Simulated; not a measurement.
**Elastic-constant calculation of Li**

- system: Li (Im-3m, 1 atom in the cell)
- method: DFT, PBEsol, all-electron LAPW, scalar-relativistic; elastic constants from stresses of strained cells, no spin polarisation

The structure derives from an entry of the Crystallography Open Database. Figures and captions count atoms from 1; the log counts them from 0 in places.

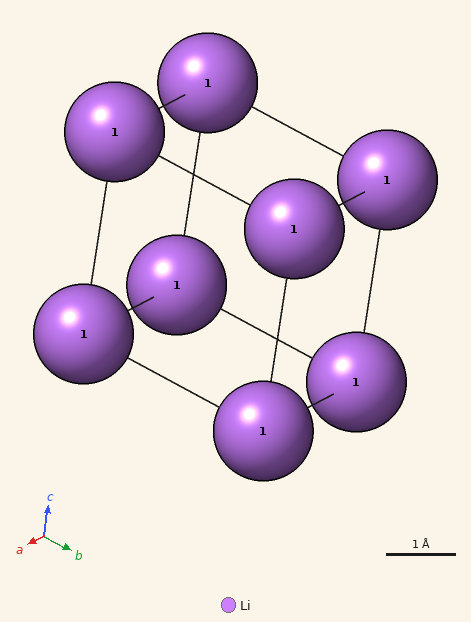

**Figure 1.** The structure as given in the input (spheres-only view of the cell of the calculation, seen slightly off an axis; atoms are numbered from 1 in the order of the input).

The input:
```yaml
crystal:
  lattice:
    - [-1.71554792438, 1.71554792438, 1.71554792438]
    - [1.71554792438, -1.71554792438, 1.71554792438]
    - [1.71554792438, 1.71554792438, -1.71554792438]
  atoms:
    - { symbol: Li, position: [0.0, 0.0, 0.0] }
kpoints:
  mp_grid: { grid: [22, 22, 22] }
scf:
  occupations: { method: fermi_dirac, width: 0.1 }
hamiltonian:
  xc: pbesol
  pseudopotentials: { kind: all_electron, lapw: { basis_error: 0.001 } }
elastic:
  mode: relaxed_ion
  stencil: two_point
  amplitude: 0.005
```

Machine: 1 thread of Arm Neoverse V1, 24 GiB of memory available, shared host.

Launch command:
```bash
dft run input.yaml --threads 1 --pin off --max-ram 2560MiB --backend cpu --events-out ev --progress --plain --runs-dir out
```

Output:
```
LAPW: plane waves up to 4.590 Å⁻¹, error target 1.0e-3 eV per atom; small_component_spin mean_spin; Li in spheres of 1.441 Å, 3 of its electrons in bands, Dirac shells [] (how accurate: hamiltonian.pseudopotentials.lapw.basis_error, Limitations)
Engine: dft, aarch64-unknown-linux-gnu
Pseudopotentials: kind: all_electron
Pseudopotential: Li, LAPW, valence charge 3, lapw/all_electron/scalar/gaussian/Li, Koelling and Harmon's equation, gaussian nucleus
Functional definition: PBEsol
  exchange = pbesol_x
  correlation = pbesol_c
Crystal: 1 atoms, lattice volume = 20.196 Å³
Basis set: ecut = 80.26467905620511 eV, 43 PW (Γ), exchange–correlation at level 2
Bands: 6, of which v1, the nominal top of the filled ones, is band 2 counted from 1 (1 counted from 0)
Symmetry: 48 space group operations
Space group: Im-3m (ITA 229), of the structure as read, at distance tolerance 2.7e-5 Å
k-points: 328 of 10648
Non-local potential: Li, projectors of the file, none
Initial density: superposition of atomic densities (chi_scale 0.1, normalization cell)
Initial wavefunctions: plane waves of lowest kinetic energy (no species holds an atomic orbital)
Functional: x = pbesol(κ = 0.804, μ = 0.12345679012345678), c = pbesol(β = 0.046)
iter 1 solved again at ethr=2.14e-5 eV; its pass at ethr=1.00e-1 eV (dr2=6.43e-4 eV) is discarded
SCF iter   1: F=—  HF=-203.008132 eV  |F-HF|=—  |Δ(HF+E_count)|=         —  Δρ=1.86e-3  dr2=6.44e-4  ethr=2.14e-5  ⟨swp⟩=3.8  Hψ=16189  notcnv=0
preconditioner: auto → none  [metal: Δε(μ)=0.024 eV  Ē_g=10.724 eV  σ=0.100 eV  W_gap=0.06  n_scr=0 (ndim 8)  ℏωp=8.3 eV  f_vac=0.000  D(μ)=0.47/eV (n_scr^D=0)]
SCF iter   2: F=—  HF=-203.007175 eV  |F-HF|=—  |Δ(HF+E_count)|=   9.57e-4  Δρ=9.11e-4  dr2=1.55e-4  ethr=2.14e-5  ⟨swp⟩=2.0  Hψ=5472  notcnv=0
iter 3 solved again at ethr=1.07e-8 eV; its pass at ethr=5.17e-6 eV (dr2=3.22e-7 eV) is discarded
SCF iter   3: F=—  HF=-203.006991 eV  |F-HF|=—  |Δ(HF+E_count)|=   1.83e-4  Δρ=4.14e-5  dr2=3.22e-7  ethr=1.07e-8  ⟨swp⟩=2.0  Hψ=9317  notcnv=0
SCF iter   4: F=—  HF=-203.006991 eV  |F-HF|=—  |Δ(HF+E_count)|=   9.35e-8  Δρ=6.98e-7  dr2=9.21e-11  ethr=1.07e-8  ⟨swp⟩=2.0  Hψ=5472  notcnv=0
SCF iter   5: F=—  HF=-203.006991 eV  |F-HF|=—  |Δ(HF+E_count)|=  7.97e-10  Δρ=8.71e-8  dr2=1.44e-12  ethr=3.07e-12  ⟨swp⟩=2.0  Hψ=5483  notcnv=0
SCF iter   6: F=-203.006991 eV  HF=-203.006991 eV  |F-HF|=1.14e-12  |Δ(HF+E_count)|=  1.09e-11  Δρ=7.06e-10  dr2=7.51e-17  ethr=1.00e-12  ⟨swp⟩=2.0  Hψ=5472  notcnv=0
SCF 1 converged in 6 iterations: F = -203.006991 eV  dr2 = 7.51e-17
Crystal: 1 atoms, lattice volume = 20.095 Å³
Basis set: ecut = 80.5333477510265 eV, 43 PW (Γ), exchange–correlation at level 2
Symmetry: 16 space group operations
k-points: 834 of 10648
Initial density: handed on by an earlier stage of this run
Initial wavefunctions: plane waves of lowest kinetic energy (no species holds an atomic orbital; no wavefunctions were taken with the density)
iter 1 solved again at ethr=3.58e-9 eV; its pass at ethr=1.00e-1 eV (dr2=1.08e-7 eV) is discarded
SCF iter   1: F=—  HF=-203.006940 eV  |F-HF|=—  |Δ(HF+E_count)|=         —  Δρ=1.81e-5  dr2=8.16e-8  ethr=3.58e-9  ⟨swp⟩=7.1  Hψ=54064  notcnv=0
preconditioner: auto → none  [metal: Δε(μ)=0.008 eV  Ē_g=10.754 eV  σ=0.100 eV  W_gap=0.02  n_scr=0 (ndim 8)  ℏωp=8.3 eV  f_vac=0.000  D(μ)=0.47/eV (n_scr^D=0)]
SCF iter   2: F=—  HF=-203.006940 eV  |F-HF|=—  |Δ(HF+E_count)|=   6.85e-9  Δρ=9.23e-6  dr2=2.14e-8  ethr=2.72e-9  ⟨swp⟩=2.0  Hψ=13939  notcnv=0
iter 3 solved again at ethr=1.00e-12 eV; its pass at ethr=7.12e-10 eV (dr2=2.75e-12 eV) is discarded
SCF iter   3: F=—  HF=-203.006940 eV  |F-HF|=—  |Δ(HF+E_count)|=   3.07e-9  Δρ=1.11e-7  dr2=2.83e-12  ethr=1.00e-12  ⟨swp⟩=2.1  Hψ=23805  notcnv=0
SCF iter   4: F=-203.006940 eV  HF=-203.006940 eV  |F-HF|=3.98e-13  |Δ(HF+E_count)|=  6.51e-12  Δρ=1.66e-8  dr2=6.36e-14  ethr=1.00e-12  ⟨swp⟩=2.0  Hψ=13939  notcnv=0
SCF 2 converged in 4 iterations: F = -203.006940 eV  dr2 = 6.36e-14
Crystal: 1 atoms, lattice volume = 20.297 Å³
Basis set: ecut = 79.9982399812202 eV, 43 PW (Γ), exchange–correlation at level 2
iter 1 solved again at ethr=2.69e-9 eV; its pass at ethr=1.00e-1 eV (dr2=8.06e-8 eV) is discarded
SCF iter   1: F=—  HF=-203.006997 eV  |F-HF|=—  |Δ(HF+E_count)|=         —  Δρ=1.72e-5  dr2=7.46e-8  ethr=2.69e-9  ⟨swp⟩=7.2  Hψ=54503  notcnv=0
preconditioner: auto → none  [metal: Δε(μ)=0.011 eV  Ē_g=10.684 eV  σ=0.100 eV  W_gap=0.03  n_scr=0 (ndim 8)  ℏωp=8.2 eV  f_vac=0.000  D(μ)=0.47/eV (n_scr^D=0)]
SCF iter   2: F=—  HF=-203.006997 eV  |F-HF|=—  |Δ(HF+E_count)|=   6.05e-9  Δρ=8.80e-6  dr2=1.95e-8  ethr=2.49e-9  ⟨swp⟩=2.0  Hψ=13943  notcnv=0
iter 3 solved again at ethr=1.00e-12 eV; its pass at ethr=6.52e-10 eV (dr2=2.79e-12 eV) is discarded
SCF iter   3: F=—  HF=-203.006997 eV  |F-HF|=—  |Δ(HF+E_count)|=   3.14e-9  Δρ=1.11e-7  dr2=2.86e-12  ethr=1.00e-12  ⟨swp⟩=2.1  Hψ=23801  notcnv=0
SCF iter   4: F=-203.006997 eV  HF=-203.006997 eV  |F-HF|=3.98e-13  |Δ(HF+E_count)|=  2.27e-12  Δρ=1.57e-8  dr2=5.71e-14  ethr=1.00e-12  ⟨swp⟩=2.0  Hψ=13943  notcnv=0
SCF 3 converged in 4 iterations: F = -203.006997 eV  dr2 = 5.71e-14
Basis set: ecut = 80.26501349410971 eV, 43 PW (Γ), exchange–correlation at level 2
Symmetry: 8 space group operations
k-points: 1530 of 10648
iter 1 solved again at ethr=5.34e-9 eV; its pass at ethr=1.00e-1 eV (dr2=1.60e-7 eV) is discarded
SCF iter   1: F=—  HF=-203.006973 eV  |F-HF|=—  |Δ(HF+E_count)|=         —  Δρ=2.22e-5  dr2=1.28e-7  ethr=5.34e-9  ⟨swp⟩=6.9  Hψ=98082  notcnv=0
preconditioner: auto → none  [metal: Δε(μ)=0.004 eV  Ē_g=10.719 eV  σ=0.100 eV  W_gap=0.01  n_scr=0 (ndim 8)  ℏωp=8.3 eV  f_vac=0.000  D(μ)=0.47/eV (n_scr^D=0)]
SCF iter   2: F=—  HF=-203.006973 eV  |F-HF|=—  |Δ(HF+E_count)|=   2.30e-8  Δρ=1.15e-5  dr2=3.44e-8  ethr=4.28e-9  ⟨swp⟩=2.0  Hψ=25583  notcnv=0
iter 3 solved again at ethr=1.00e-12 eV; its pass at ethr=1.15e-9 eV (dr2=3.50e-14 eV) is discarded
SCF iter   3: F=—  HF=-203.006973 eV  |F-HF|=—  |Δ(HF+E_count)|=   8.10e-9  Δρ=2.30e-8  dr2=4.00e-14  ethr=1.00e-12  ⟨swp⟩=2.0  Hψ=43605  notcnv=0
SCF iter   4: F=-203.006973 eV  HF=-203.006973 eV  |F-HF|=3.13e-13  |Δ(HF+E_count)|=  2.93e-12  Δρ=3.49e-9  dr2=1.29e-15  ethr=1.00e-12  ⟨swp⟩=2.0  Hψ=25583  notcnv=0
SCF 4 converged in 4 iterations: F = -203.006973 eV  dr2 = 1.29e-15
iter 1 solved again at ethr=4.23e-9 eV; its pass at ethr=1.00e-1 eV (dr2=1.27e-7 eV) is discarded
SCF iter   1: F=—  HF=-203.006973 eV  |F-HF|=—  |Δ(HF+E_count)|=         —  Δρ=2.22e-5  dr2=1.28e-7  ethr=4.23e-9  ⟨swp⟩=7.0  Hψ=98819  notcnv=0
SCF iter   2: F=—  HF=-203.006973 eV  |F-HF|=—  |Δ(HF+E_count)|=   2.30e-8  Δρ=1.15e-5  dr2=3.44e-8  ethr=4.23e-9  ⟨swp⟩=2.0  Hψ=25583  notcnv=0
iter 3 solved again at ethr=1.00e-12 eV; its pass at ethr=1.15e-9 eV (dr2=3.74e-14 eV) is discarded
SCF iter   3: F=—  HF=-203.006973 eV  |F-HF|=—  |Δ(HF+E_count)|=   8.10e-9  Δρ=2.45e-8  dr2=4.20e-14  ethr=1.00e-12  ⟨swp⟩=2.0  Hψ=43598  notcnv=0
SCF iter   4: F=-203.006973 eV  HF=-203.006973 eV  |F-HF|=3.69e-13  |Δ(HF+E_count)|=  3.52e-12  Δρ=3.68e-9  dr2=1.31e-15  ethr=1.00e-12  ⟨swp⟩=2.0  Hψ=25583  notcnv=0
SCF 5 converged in 4 iterations: F = -203.006973 eV  dr2 = 1.31e-15
SCF converged after 6 iterations
Free energy (F): -203.006991 eV
Harris-Foulkes:  -203.006991 eV  (|F-HF|=1.14e-12)
Internal energy: -202.991340 eV  (E = F + TS)
E sigma→0 (E₀):  -202.999165 eV
Entropy (-TS):   -0.015652 eV (-15.652 meV/atom)
Fermi energy:    0.924551 eV
--- Per-component energies (eV) ---
  E_band       = -90.486865
  E_kinetic    = 201.145039
  E_xc         = -48.869859
  E_electrostatic = -355.266520  (all electrons and nuclei)
  E_smearing   = -0.015652  (= −TS)
  E_closure    = 0.000000  (closes the sum)
  E_atoms      = -201.032689  (free atoms, spherical and without spin; not in F)
  Σ components = -203.006991   (vs F -203.006991, Δ=0.00e0)
  Basis errors (estimates in eV, not in F): energy 3.7e-4 per atom: plane waves 3.7e-4 (1.9e-4 summed), levels above the bands 1.2e-60, relativity 1.9e-9, radial functions 1.1e-6, core shells 0.0e0; eigenvalues (radial functions only) 4.4e-4; not estimated: angular momenta, meshes, grids; target (lapw.basis_error) 1.0e-3; muffin-tin radii Li 1.441 Å
--- Forces (eV/Å), atoms counted from 1 ---
  atom   1  Li     0.00000000    -0.00000000     0.00000000
  max |Σ_I F_I| component: 1.64e-32 eV/Å
--- Stress (GPa, compression-positive) ---
        0.044890       0.000000       0.000000
        0.000000       0.044890       0.000000
        0.000000       0.000000       0.044890
  P = ⅓ Tr σ = 0.0449 GPa (0.449 kbar)
--- Band table (eV; the first three rows and the last of 328) ---
  k-point 0: bands = ["-45.0325", "-2.6498", "15.6347", "15.6347", "15.6347", "20.3210"]
  k-point 1: bands = ["-45.0321", "-2.6107", "15.3641", "15.4188", "15.5637", "19.5874"]
  k-point 2: bands = ["-45.0308", "-2.4933", "14.5406", "14.9001", "15.3565", "18.6122"]
  k-point 327: bands = ["-44.9979", "6.4634", "6.4634", "6.4634", "8.7007", "8.7007"]
--- Elastic constants: 2 strain directions × 2 members + reference (group order 48) ---
  dense FFT box of the reference and of every strained cell: 10×10×10
  strains applied: 11, 23; error gains: componentwise 1.00 (the most a stress slope's error grows in a printed constant), spectral 1.73 (1 for all six strains in a standard setting)
  C = ∂σ_k/∂η_j (tension-positive GPa; Voigt order 11 22 33 23 13 12):
        14.428     13.478     13.478     -0.000      0.000      0.000
        13.478     14.428     13.478     -0.000      0.000      0.000
        13.478     13.478     14.428     -0.000      0.000      0.000
        -0.000     -0.000     -0.000     11.707      0.000     -0.000
        -0.000     -0.000      0.000     -0.000     11.707     -0.000
         0.000     -0.000      0.000     -0.000     -0.000     11.707
  reference stress σ⁰ (GPa):     -0.045     -0.045     -0.045     -0.000     -0.000      0.000
  no Pulay correction (none for the plane-wave cutoff is built on LAPW): the batch's stresses and constants are at fixed plane waves
  C* (energy form; C + prestress term) asymmetry max|C*_kj − C*_jk| = 7.105e-15 GPa — a small one proves nothing (zero by symmetry where the batch's group is 432, −43m or m−3m); a large one is finite-difference/SCF noise where every solve meets its electron count
  moduli (Voigt/Reuss/Hill, GPa): K = 13.79/13.79/13.79   G = 7.21/1.12/4.17   E = 11.36   ν = 0.363
  mechanically stable: yes (min eigenvalue of sym C = 0.95 GPa)
  where every solve meets its electron count the energy-path curvature estimates C_jj along a normal strain and C_jj − ¼(σ⁰_aa + σ⁰_bb) along a shear (ab), closely only under elastic.basis: deformed
  strain η (Voigt 11):  stress-route row diagonal C_11 = 14.43 GPa, energy-path curvature d²(F+E_count)/dδ²/Ω₀ = 14.42 GPa
         δ    σ_11 (GPa)             F (eV)   n_scf  n_hpsi   n_pw
    -5.000e-3      -0.1178        -203.0069401       4  113023     43   relax 0 steps, max|allowed force component| 0.00e0 eV/Å
     5.000e-3       0.0265        -203.0069971       4  113474     43   relax 0 steps, max|allowed force component| 0.00e0 eV/Å
  strain η (Voigt 23):  stress-route row diagonal C_44 = 11.71 GPa, energy-path curvature d²(F+E_count)/dδ²/Ω₀ = 11.73 GPa
         δ    σ_23 (GPa)             F (eV)   n_scf  n_hpsi   n_pw
    -5.000e-3      -0.0585        -203.0069728       4  206173     43   relax 0 steps, max|allowed force component| 0.00e0 eV/Å
     5.000e-3       0.0585        -203.0069728       4  206947     43   relax 0 steps, max|allowed force component| 0.00e0 eV/Å
```

Key numbers:

- outcome: converged
- space group (tolerance 0.01 Å): Im-3m (229)
- electrons in bands (core shells apart): 3
- free energy: −203.0070 eV
- Fermi energy: 0.925 eV
- pressure: 0.04 GPa
- largest force (length of the vector): under 0.001 eV/Å
- wall time: 43 s
- peak memory: 0.39 GiB
